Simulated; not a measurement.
**SiClO (doublet): one geometry, many settings**

Aim: run SiClO (doublet) at one geometry under a spread of methods and options, and see what each costs and gives.

Program: an electronic-structure code, Gaussian basis. Level of theory: the settings change from run to run. These are calculated values, not measurements.

34 further runs of the same task are left out: 8 for a known fault of the program, 1 for a mislabelled method, 9 that didn't finish, 16 set aside as unsound or not needed.

**1. The system**

The geometry is a PBE0/def2-TZVP stationary point (not a proven minimum) of the parent state, kept for this charge and spin.

3 atoms, charge 0, spin multiplicity 2.

Atoms are counted from 1 here; the program's logs count them from 0.

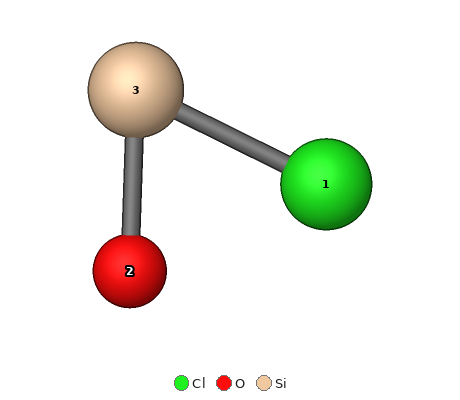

The geometry (chlorine green, oxygen red, silicon light orange); atoms are numbered from 1 in the order of the file.

**2. CCSD on ROHF/cc-pVDZ**

in.yaml

```yaml
crystal:
  periodic: [false, false, false]
  atoms:
    - {symbol: Cl, position_ang: [0.000000, -0.104654, 1.131961]}
    - {symbol: O, position_ang: [0.000000, 1.273898, -0.660805]}
    - {symbol: Si, position_ang: [0.000000, -0.593591, -1.052463]}
basis:
  gaussian: {orbitals: cc-pVDZ, fitting: {mean_field: def2-universal-jkfit}}
magnetization: {spin_polarized: false, initial_magnetization: 1}
correlation: {method: ccsd, electrons: valence}
accuracy: high
```

Command:

```bash
$ dft run in.yaml --threads 1 --pin off --events-out ev --progress --plain --max-ram 2393MiB
```

What it wrote, shortened:

```text
Functional definition: HF
  name "HF"
  cite "Fock, Z. Phys. 61, 126 (1930) doi:10.1007/BF01340294"
  parent pbe
[...]
333 factors; integrals over basis functions are off by at most 9.0e-2 eV
[...]
mean field -22401.55740755 eV, -823.2420504065 hartree, gradient 9.9e-9 eV, S^2 0.750000; 10 other end points of the search recorded, 0 dependent functions left out
[...]
determinant -22401.55740755 eV, -823.2420504065 hartree, with singles and doubles -22412.62009740 eV, -823.6485967599 hartree
determinant -22400.39842537 eV, -823.1994585968 hartree, with singles and doubles -22411.12494046 eV, -823.5936507558 hartree
determinant -22398.82171602 eV, -823.1415155971 hartree, with singles and doubles -22409.73912378 eV, -823.5427229322 hartree
determinant -22398.16843642 eV, -823.1175080148 hartree, with singles and doubles -22409.64569028 eV, -823.5392893144 hartree
11 core orbitals not correlated: weight in the atoms' cores, before any rotation towards them, 1.000 or more for the frozen orbitals, at most 0.000 for the correlated occupied ones
reference -22401.55740755 eV, -823.2420504065 hartree; 9, 8 occupied and 30, 31 virtual orbitals, 333 factors
second order -9.94395802 eV of doubles, -0.09461753 eV of singles
cycle   1  -11.06772400 eV  change   -5.0e-3 eV  update   4.9e-3
[...]
cycle  26  -11.08018688 eV  change  -7.3e-10 eV  update   1.6e-9
WARN: the results are in doubt because among natural orbitals full CI differs from the method by -0.098 eV
Total energy: -22412.63759443 eV, -823.6492397637 hartree
In doubt: among natural orbitals full CI differs from the method by -0.098 eV
```

Wall time 12 s (1 thread of Arm Neoverse N1, shared host).

From the report: correlation -11.0802 eV; T1 0.044; largest double amplitude 0.06. Mind the lines of doubt at the end of the log.

**3. CCSD(T) on UHF/def2-SVP**

in.yaml

```yaml
crystal:
  periodic: [false, false, false]
  atoms:
    - {symbol: Cl, position_ang: [0.000000, -0.104654, 1.131961]}
    - {symbol: O, position_ang: [0.000000, 1.273898, -0.660805]}
    - {symbol: Si, position_ang: [0.000000, -0.593591, -1.052463]}
basis:
  gaussian: {orbitals: def2-SVP, fitting: {mean_field: def2-universal-jkfit}}
magnetization: {spin_polarized: true, initial_magnetization: 1}
correlation: {method: ccsd_t, electrons: outside_noble_gas}
output: {forces: true}
```

The command is unchanged.

What it wrote, shortened:

```text
Functional definition: HF
  name "HF"
  cite "Fock, Z. Phys. 61, 126 (1930) doi:10.1007/BF01340294"
  parent pbe
[...]
333 factors; integrals over basis functions are off by at most 9.7e-2 eV
[...]
mean field -22393.15062188 eV, -822.9331067315 hartree, gradient 3.3e-6 eV, S^2 0.774795; 8 other end points of the search recorded, 0 dependent functions left out
determinant -22393.15062188 eV, -822.9331067315 hartree, with singles and doubles -22403.98061304 eV, -823.3311015657 hartree
determinant -22391.93997875 eV, -822.8886164168 hartree, with singles and doubles -22402.47426045 eV, -823.2757441291 hartree
determinant -22390.46283309 eV, -822.8343323154 hartree, with singles and doubles -22400.92391862 eV, -823.2187701177 hartree
11 core orbitals not correlated: weight in the atoms' cores, before any rotation towards them, 1.000 or more for the frozen orbitals, at most 0.000 for the correlated occupied ones
reference -22393.15062188 eV, -822.9331067315 hartree; 9, 8 occupied and 30, 31 virtual orbitals, 333 factors
second order -9.79626759 eV of doubles, -0.00000000 eV of singles
cycle   1  -10.83480056 eV  change   -4.8e-3 eV  update   4.8e-3
[...]
cycle  15  -10.84752083 eV  change   -6.7e-7 eV  update   4.0e-7
perturbative correction -0.39258981 eV, -0.0144274094 hartree
[...]
Total energy: -22404.39073253 eV, -823.3461731789 hartree
Atom 0 at     0.000000    -0.104654     1.131961 Å, force     0.000000    -1.669837     0.203461 eV/Å
Atom 1 at     0.000000     1.273898    -0.660805 Å, force     0.000000    -3.222477    -2.682330 eV/Å
Atom 2 at     0.000000    -0.593591    -1.052463 Å, force    -0.000000     4.892315     2.478869 eV/Å
Dipole moment:    -0.000000    -0.522816    -0.409970 e Å
```

Wall time 20 s (1 thread of Arm Neoverse N1, shared host).

From the report: ⟨S²⟩ of the determinant 0.775 (pure doublet: 0.75); correlation -11.2401 eV; T1 0.039; largest double amplitude 0.05.

**4. HF/cc-pVDZ**

in.yaml

```yaml
crystal:
  periodic: [false, false, false]
  atoms:
    - {symbol: Cl, position_ang: [0.000000, -0.104654, 1.131961]}
    - {symbol: O, position_ang: [0.000000, 1.273898, -0.660805]}
    - {symbol: Si, position_ang: [0.000000, -0.593591, -1.052463]}
basis:
  gaussian: {orbitals: cc-pVDZ}
magnetization: {spin_polarized: true, initial_magnetization: 1}
hamiltonian: {xc: hf}
output: {forces: true, orbitals: {seedname: orbitals}}
```

The command is unchanged.

What it wrote, shortened:

```text
Functional definition: HF
  name "HF"
  cite "Fock, Z. Phys. 61, 126 (1930) doi:10.1007/BF01340294"
  parent pbe
[...]
509 factors; integrals over basis functions are off by at most 9.7e-4 eV
[...]
mean field -22401.72035558 eV, -823.2480386360 hartree, gradient 1.9e-5 eV, S^2 0.776095; 4 other end points of the search recorded, 0 dependent functions left out
[...]
reference -22401.72035558 eV, -823.2480386360 hartree; 20, 19 occupied and 30, 31 virtual orbitals, 509 factors
Total energy: -22401.72035558 eV, -823.2480386360 hartree
Atom 0 at     0.000000    -0.104654     1.131961 Å, force     0.000000    -2.599729     0.550185 eV/Å
Atom 1 at     0.000000     1.273898    -0.660805 Å, force     0.000000    -2.426862    -3.693956 eV/Å
Atom 2 at     0.000000    -0.593591    -1.052463 Å, force     0.000000     5.026591     3.143771 eV/Å
Dipole moment:    -0.000000    -0.615882    -0.692203 e Å
```

Wall time 4.5 s (1 thread of Arm Neoverse N1, shared host).

From the report: ⟨S²⟩ of the determinant 0.776 (pure doublet: 0.75).

**5. BCCD on ROHF/6-31G***

in.yaml

```yaml
crystal:
  periodic: [false, false, false]
  atoms:
    - {symbol: Cl, position_ang: [0.000000, -0.104654, 1.131961]}
    - {symbol: O, position_ang: [0.000000, 1.273898, -0.660805]}
    - {symbol: Si, position_ang: [0.000000, -0.593591, -1.052463]}
basis:
  gaussian: {orbitals: "6-31G*", point_charges: [{charge: 1.00, position_ang: [3.647, 0.909, 0.721]}]}
magnetization: {spin_polarized: false, initial_magnetization: 1}
correlation: {method: bccd, electrons: outside_noble_gas}
output: {forces: true}
```

Launched as before.

What it wrote, shortened:

```text
Functional definition: HF
  name "HF"
  cite "Fock, Z. Phys. 61, 126 (1930) doi:10.1007/BF01340294"
  parent pbe
[...]
455 factors; integrals over basis functions are off by at most 1.3e-3 eV
[...]
mean field -22400.55644149 eV, -823.2052655823 hartree, gradient 6.8e-6 eV, S^2 0.750000; 8 other end points of the search recorded, 0 dependent functions left out
[...]
determinant -22400.55644149 eV, -823.2052655823 hartree, with singles and doubles -22411.27954950 eV, -823.5993325334 hartree
determinant -22399.33483798 eV, -823.1603724812 hartree, with singles and doubles -22409.72274323 eV, -823.5421209582 hartree
determinant -22397.80420496 eV, -823.1041227555 hartree, with singles and doubles -22408.40226190 eV, -823.4935941642 hartree
11 core orbitals not correlated: weight in the atoms' cores, before any rotation towards them, 1.000 or more for the frozen orbitals, at most 0.000 for the correlated occupied ones
reference -22400.55644149 eV, -823.2052655823 hartree; 9, 8 occupied and 33, 34 virtual orbitals, 455 factors
second order -9.59249358 eV of doubles, -0.09159348 eV of singles
cycle   1  -10.65002655 eV  change    7.3e-2 eV  update   2.9e-2
[...]
cycle  23  -10.66721095 eV  change   -9.3e-8 eV  update   5.2e-7
WARN: the results are in doubt because among natural orbitals full CI differs from the method by -0.133 eV
[...]
Total energy: -22411.22365244 eV, -823.5972783543 hartree
Atom 0 at     0.000000    -0.104654     1.131961 Å, force     0.290978    -1.704184     0.152450 eV/Å
Atom 1 at     0.000000     1.273898    -0.660805 Å, force     0.298911    -3.382275    -2.726322 eV/Å
Atom 2 at     0.000000    -0.593591    -1.052463 Å, force    -0.382923     4.979660     2.468129 eV/Å
Dipole moment:    -0.184865    -0.661615    -0.665811 e Å
In doubt: among natural orbitals full CI differs from the method by -0.133 eV
```

It took 24 s on 1 thread of Arm Neoverse N1, shared host.

From the report: correlation -10.6672 eV; largest double amplitude 0.07. Mind the lines of doubt at the end of the log.

**6. HF/def2-SVP**

in.yaml

```yaml
crystal:
  periodic: [false, false, false]
  atoms:
    - {symbol: Cl, position_ang: [0.000000, -0.104654, 1.131961]}
    - {symbol: O, position_ang: [0.000000, 1.273898, -0.660805]}
    - {symbol: Si, position_ang: [0.000000, -0.593591, -1.052463]}
basis:
  gaussian: {orbitals: def2-SVP}
magnetization: {spin_polarized: true, initial_magnetization: 1}
hamiltonian: {xc: hf}
output: {orbitals: {seedname: orbitals}}
```

The command is unchanged.

What it wrote:

```text
Functional definition: HF
  name "HF"
  cite "Fock, Z. Phys. 61, 126 (1930) doi:10.1007/BF01340294"
  parent pbe
  exchange = exact_x
  correlation = 0
458 factors; integrals over basis functions are off by at most 8.9e-4 eV
mean field evaluation 1: about -22387.2210 eV, gradient 3.0e1 eV
mean field evaluation 2: about -22387.2514 eV, gradient 3.0e1 eV
mean field evaluation 4: about -22392.5449 eV, gradient 4.3e0 eV
mean field evaluation 8: about -22393.1440 eV, gradient 5.9e-1 eV
mean field evaluation 16: about -22391.9944 eV, gradient 5.1e0 eV
mean field evaluation 32: about -22388.2169 eV, gradient 8.7e0 eV
mean field evaluation 64: about -22381.5810 eV, gradient 2.5e1 eV
mean field evaluation 96: about -22382.5763 eV, gradient 3.1e1 eV
mean field -22393.15509477 eV, -822.9332711070 hartree, gradient 4.2e-5 eV, S^2 0.774791; 1 other end points of the search recorded, 0 dependent functions left out
reference -22393.15509477 eV, -822.9332711070 hartree; 20, 19 occupied and 30, 31 virtual orbitals, 458 factors
Total energy: -22393.15509477 eV, -822.9332711070 hartree
```

Wall time 2.2 s (1 thread of Arm Neoverse N1, shared host).

From the report: ⟨S²⟩ of the determinant 0.775 (pure doublet: 0.75).

(Part 1 of 2 ends here.)
